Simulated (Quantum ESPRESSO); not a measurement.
**Collinear magnetic orders of YCoC with Quantum ESPRESSO**

Does YCoC prefer parallel or opposed moments, or none?

Calculated with Quantum ESPRESSO 7.5; PBE; plane waves with GBRV 1.5 PBE potentials, no spin-orbit coupling.

### Step 1. The starting structure

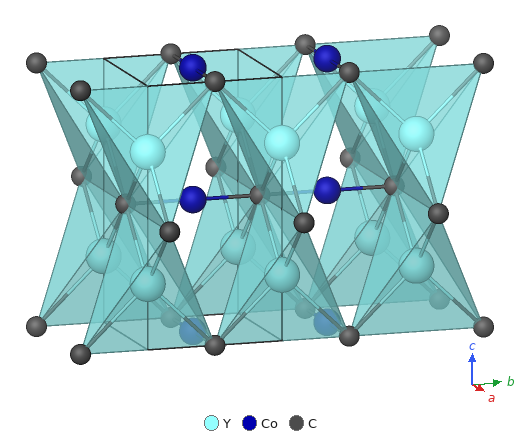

The cell as given, slightly off an axis (yttrium light teal, cobalt blue, carbon dark grey). 1×2×1 cells are drawn. Some periodic images of atoms are drawn too.

The cell comes from Materials Project 2023-11-01, a database of computed structures, and need not be the stable phase.

### Step 2. Start 1: ferro ++

The signs are those of the starting moments on the seeded atoms, the atoms that are given a moment.

ASE passes magmoms on as starting_magnetization. pw.x reads values of 1 or more as Bohr magnetons; where all are smaller, it reads them as fractions of the valence charge.

File pw.py:

```python
from ase import Atoms
from ase.calculators.espresso import Espresso, EspressoProfile

atoms = Atoms(['Y', 'Y', 'Co', 'Co', 'C', 'C'],
    cell=[[3.627138, 0.0, 0.0],
         [0.0, 3.627138, 0.0],
         [0.0, 0.0, 6.91468143]],
    scaled_positions=[[0.0, 0.0, 0.75],
         [0.0, 0.0, 0.25],
         [0.5, 0.5, 0.0],
         [0.5, 0.5, 0.5],
         [0.5, 0.0, 0.5],
         [0.0, 0.5, 0.0]],
    pbc=True,
    magmoms=[0.0, 0.0, 2.0, 2.0, 0.0, 0.0])
input_data = {
    'control': {'calculation': 'scf', 'prefix': 'pwscf', 'outdir': './tmp', 'disk_io': 'nowf'},
    'system': {'ecutwfc': 40.0, 'ecutrho': 280.0, 'nbnd': 45, 'occupations': 'smearing', 'smearing': 'fd', 'degauss': 0.00734986, 'nspin': 2},
    'electrons': {'conv_thr': 1.2e-08, 'electron_maxstep': 150, 'mixing_beta': 0.3, 'diagonalization': 'cg'},
}
atoms.calc = Espresso(
    profile=EspressoProfile(command='mpirun -n 2 pw.x -nk 2', pseudo_dir='pseudo'),
    pseudopotentials={'C': 'c_pbe_v1.2.uspp.F.UPF', 'Y': 'y_pbe_v1.4.uspp.F.UPF', 'Co': 'co_pbe_v1.2.uspp.F.UPF'},
    input_data=input_data,
    kpts=(8, 8, 4),
    koffset=(0, 0, 0))
atoms.get_potential_energy()
energy = atoms.calc.results['free_energy']
print(f'free energy: {energy:.6f} eV')
print('site moments (muB):', atoms.get_magnetic_moments().round(3))
```

File espresso.pwi:

```
&CONTROL
   calculation      = 'scf'
   outdir           = './tmp'
   prefix           = 'pwscf'
   disk_io          = 'nowf'
   pseudo_dir       = 'pseudo'
/
&SYSTEM
   nbnd             = 45
   ecutwfc          = 40.0
   ecutrho          = 280.0
   occupations      = 'smearing'
   degauss          = 0.00734986
   smearing         = 'fd'
   nspin            = 2
   starting_magnetization(1) = 0.0
   starting_magnetization(2) = 2.0
   starting_magnetization(3) = 0.0
   ntyp             = 3
   nat              = 6
   ibrav            = 0
/
&ELECTRONS
   electron_maxstep = 150
   conv_thr         = 1.2e-08
   mixing_beta      = 0.3
   diagonalization  = 'cg'
/
&IONS
/
&CELL
/
&FCP
/
&RISM
/
ATOMIC_SPECIES
Y  88.90584 y_pbe_v1.4.uspp.F.UPF
Co  58.933194 co_pbe_v1.2.uspp.F.UPF
C  12.011 c_pbe_v1.2.uspp.F.UPF

K_POINTS automatic
8 8 4  0 0 0

CELL_PARAMETERS angstrom
3.62713800000000 0.00000000000000 0.00000000000000
0.00000000000000 3.62713800000000 0.00000000000000
0.00000000000000 0.00000000000000 6.91468143000000

ATOMIC_POSITIONS angstrom
Y  0.0000000000 0.0000000000 5.1860110725  
Y  0.0000000000 0.0000000000 1.7286703575  
Co  1.8135690000 1.8135690000 0.0000000000  
Co  1.8135690000 1.8135690000 3.4573407150  
C  1.8135690000 0.0000000000 3.4573407150  
C  0.0000000000 1.8135690000 0.0000000000
```

Command:

```console
$ OMP_NUM_THREADS=1 python3 pw.py > pw.log
```

The log of the run:

```text
free energy: -10962.617533 eV
site moments (muB): [-0.009 -0.009  0.334  0.334 -0.003 -0.003]

--- espresso.pwo ---
Program PWSCF v.7.5 starts

Warning: card &CELL ignored
Warning: card &FCP ignored
Warning: card &RISM ignored

     Message from routine setup:
     using ibrav=0 with symmetry is DISCOURAGED, use correct ibrav instead

     K-points division:     npool     =       2
     Subspace diagonalization in iterative solution of the eigenvalue problem:

     G-vector sticks info
     --------------------
     sticks:   dense  smooth     PW     G-vecs:    dense   smooth      PW
     Sum        1049     593    185                48629    20965    3581

     Using Slab Decomposition

     bravais-lattice index     =            0
     lattice parameter (alat)  =       6.8543  a.u.
     unit-cell volume          =     613.8990 (a.u.)^3
     number of atoms/cell      =            6
     number of atomic types    =            3
     number of electrons       =        64.00
     number of Kohn-Sham states=           45
     kinetic-energy cutoff     =      40.0000  Ry
     charge density cutoff     =     280.0000  Ry
     scf convergence threshold =      1.2E-08
     mixing beta               =       0.3000
     number of iterations used =            8  plain     mixing
     Exchange-correlation= SLA  PW   PBE  PBE
                           (   1   4   3   4   0   0   0)

     celldm(1)=   6.854297  celldm(2)=   0.000000  celldm(3)=   0.000000
     celldm(4)=   0.000000  celldm(5)=   0.000000  celldm(6)=   0.000000

     crystal axes: (cart. coord. in units of alat)
               a(1) = (   1.000000   0.000000   0.000000 )
               a(2) = (   0.000000   1.000000   0.000000 )
               a(3) = (   0.000000   0.000000   1.906374 )

     reciprocal axes: (cart. coord. in units 2 pi/alat)
               b(1) = (  1.000000  0.000000  0.000000 )
               b(2) = (  0.000000  1.000000  0.000000 )
               b(3) = (  0.000000  0.000000  0.524556 )

     PseudoPot. # 1 for Y  read from file:
     y_pbe_v1.4.uspp.F.UPF
     Pseudo is Ultrasoft + core correction, Zval = 11.0
     Generated by new atomic code, or converted to UPF format
     Using radial grid of  885 points,  6 beta functions with:
                l(1) =   0
                l(2) =   0
                l(3) =   1
                l(4) =   1
                l(5) =   2
                l(6) =   2
     Q(r) pseudized with  8 coefficients,  rinner =    1.200   1.200   1.200
                                                       1.200   1.200

     PseudoPot. # 2 for Co read from file:
     co_pbe_v1.2.uspp.F.UPF
     Pseudo is Ultrasoft + core correction, Zval = 17.0
     Generated by new atomic code, or converted to UPF format
     Using radial grid of  863 points,  6 beta functions with:
                l(1) =   0
                l(2) =   0
                l(3) =   1
                l(4) =   1
                l(5) =   2
                l(6) =   2
     Q(r) pseudized with  8 coefficients,  rinner =    1.200   1.200   1.200
                                                       1.200   1.200

     PseudoPot. # 3 for C  read from file:
     c_pbe_v1.2.uspp.F.UPF
     Pseudo is Ultrasoft + core correction, Zval =  4.0
     Generated by new atomic code, or converted to UPF format
     Using radial grid of  721 points,  4 beta functions with:
                l(1) =   0
                l(2) =   0
                l(3) =   1
                l(4) =   1
     Q(r) pseudized with  8 coefficients,  rinner =    1.100   1.100   1.100

     atomic species   valence    mass     pseudopotential
     Y                11.00    88.90584     Y ( 1.00)
     Co               17.00    58.93319     Co( 1.00)
     C                 4.00    12.01100     C ( 1.00)

     Starting magnetic structure
     atomic species   magnetization
     Y               0.000
     Co              0.118
     C               0.000

     16 Sym. Ops., with inversion, found ( 8 have fractional translation)

   Cartesian axes

     site n.     atom                  positions (alat units)
         1        Y      tau(   1) = (   0.0000000   0.0000000   1.4297805  )
         2        Y      tau(   2) = (   0.0000000   0.0000000   0.4765935  )
         3        Co     tau(   3) = (   0.5000000   0.5000000   0.0000000  )
         4        Co     tau(   4) = (   0.5000000   0.5000000   0.9531870  )
         5        C      tau(   5) = (   0.5000000   0.0000000   0.9531870  )
         6        C      tau(   6) = (   0.0000000   0.5000000   0.0000000  )

     number of k points=    45  Fermi-Dirac smearing, width (Ry)=  0.0073
                       cart. coord. in units 2pi/alat
        k(    1) = (   0.0000000   0.0000000   0.0000000), wk =   0.0039062
        k(    2) = (   0.0000000   0.0000000   0.1311390), wk =   0.0078125
        k(    3) = (   0.0000000   0.0000000  -0.2622780), wk =   0.0039062
        k(    4) = (   0.0000000   0.1250000   0.0000000), wk =   0.0156250
        k(    5) = (   0.0000000   0.1250000   0.1311390), wk =   0.0312500
        [... 40 further k-points ...]

     Dense  grid:    48629 G-vectors     FFT dimensions: (  40,  40,  72)

     Smooth grid:    20965 G-vectors     FFT dimensions: (  27,  27,  54)

     Check: negative core charge=   -0.000020
     Generating pointlists ...
     new r_m :   0.2849 (alat units)  1.9530 (a.u.) for type    1
     new r_m :   0.2063 (alat units)  1.4137 (a.u.) for type    2
     new r_m :   0.2063 (alat units)  1.4137 (a.u.) for type    3

     Initial potential from superposition of free atoms

     starting charge      61.9910, renormalised to      64.0000
     Starting wfcs are   60 randomized atomic wfcs

     Self-consistent Calculation

     iteration #  1     ecut=    40.00 Ry     beta= 0.30
     CG style diagonalization
     ethr =  1.00E-02,  avg # of iterations =  2.5

     total energy              =    -793.58284342 Ry
     estimated scf accuracy    <      30.88793205 Ry

     total magnetization       =     2.69 Bohr mag/cell
     absolute magnetization    =     3.50 Bohr mag/cell

     iteration #  2     ecut=    40.00 Ry     beta= 0.30
     CG style diagonalization
     ethr =  1.00E-02,  avg # of iterations =  4.0

     total energy              =    -804.88221583 Ry
     estimated scf accuracy    <      37.31810192 Ry

     total magnetization       =     0.16 Bohr mag/cell
     absolute magnetization    =     0.27 Bohr mag/cell

     iteration #  3     ecut=    40.00 Ry     beta= 0.30
     CG style diagonalization
     ethr =  1.00E-02,  avg # of iterations =  3.4

     total energy              =    -805.97375238 Ry
     estimated scf accuracy    <       6.85720509 Ry

     total magnetization       =     0.33 Bohr mag/cell
     absolute magnetization    =     0.66 Bohr mag/cell

     [... further iterations left out ...]

     iteration # 19     ecut=    40.00 Ry     beta= 0.30
     CG style diagonalization
     ethr =  4.22E-09,  avg # of iterations =  3.6

     total energy              =    -805.73759731 Ry
     estimated scf accuracy    <       0.00000220 Ry

     total magnetization       =     0.65 Bohr mag/cell
     absolute magnetization    =     0.88 Bohr mag/cell

     iteration # 20     ecut=    40.00 Ry     beta= 0.30
     CG style diagonalization
     ethr =  3.43E-09,  avg # of iterations =  3.1

     total energy              =    -805.73759761 Ry
     estimated scf accuracy    <       0.00000012 Ry

     total magnetization       =     0.65 Bohr mag/cell
     absolute magnetization    =     0.87 Bohr mag/cell

     iteration # 21     ecut=    40.00 Ry     beta= 0.30
     CG style diagonalization
     ethr =  1.88E-10,  avg # of iterations =  3.9

     total energy              =    -805.73759771 Ry
     estimated scf accuracy    <       0.00000010 Ry

     total magnetization       =     0.64 Bohr mag/cell
     absolute magnetization    =     0.87 Bohr mag/cell

     iteration # 22     ecut=    40.00 Ry     beta= 0.30
     CG style diagonalization
     ethr =  1.61E-10,  avg # of iterations =  3.2

     Magnetic moment per site  (integrated on atomic sphere of radius R)
     atom   1 (R=0.285)  charge=  7.8902  magn= -0.0093
     atom   2 (R=0.285)  charge=  7.8902  magn= -0.0093
     atom   3 (R=0.206)  charge= 13.8602  magn=  0.3340
     atom   4 (R=0.206)  charge= 13.8602  magn=  0.3340
     atom   5 (R=0.206)  charge=  2.5841  magn= -0.0028
     atom   6 (R=0.206)  charge=  2.5841  magn= -0.0028

     End of self-consistent calculation

     [... lines left out ...]
     the Fermi energy is    12.4064 ev

!    total energy              =    -805.73759773 Ry
     estimated scf accuracy    <          3.2E-09 Ry
     smearing contrib. (-TS)   =      -0.00991054 Ry
     internal energy E=F+TS    =    -805.72768719 Ry

     The total energy is F=E-TS. E is the sum of the following terms:
     one-electron contribution =    -479.66582939 Ry
     hartree contribution      =     269.01432888 Ry
     xc contribution           =    -127.23403398 Ry
     ewald contribution        =    -467.84215272 Ry

     total magnetization       =     0.64 Bohr mag/cell
     absolute magnetization    =     0.87 Bohr mag/cell

     convergence has been achieved in  22 iterations

=------------------------------------------------------------------------------=
   JOB DONE.
=------------------------------------------------------------------------------=
```

Wall time 4.7 min (2 MPI ranks of Arm Neoverse V2, shared host); peak memory 0.58 GiB.

Spin moment in the atom's sphere by atom:

| atom | spin moment in the atom's sphere (μB) |
| --- | --- |
| Y1 | -0.009 |
| Y2 | -0.009 |
| Co3 | 0.334 |
| Co4 | 0.334 |
| C5 | -0.003 |
| C6 | -0.003 |

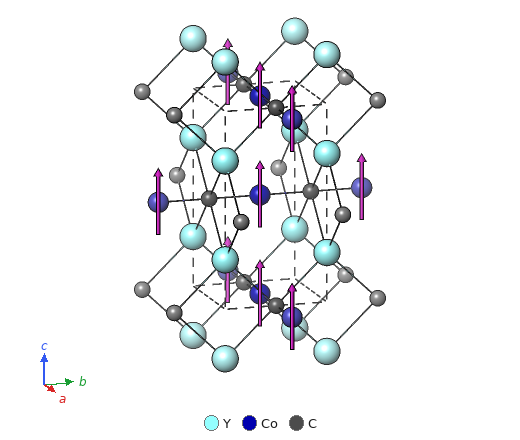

Spin moment in the atom's sphere as arrows, the longest 0.334 μB. Up and down stand for the sign. Arrows give size and sign along the axis of quantisation, drawn up and down the page. Some periodic images of atoms are drawn too.

Numbers from this step:

- smearing term TS: 0.1348 eV
- magnetization: 0.644 μB
- absolute magnetization: 0.871 μB
- final state: ferromagnetic

[end of part 1 of 2]

[Logs and program files are shortened in this print: banners, set-up blocks, solver, clock and traceback lines can be left out without a mark of their own.]

[Logs are printed without paths, hosts, clocks, repeated set-up lines and the standing remarks that a program may print on its own settings, such as how far it seeks lower states.]

[Hosts, paths, dates, database ids (printed as entryN), source tags and the programs' standing remarks are cut or masked in the printed files.]

[Where a cell is said to come from a database of computed structures, the database is the Materials Project.]
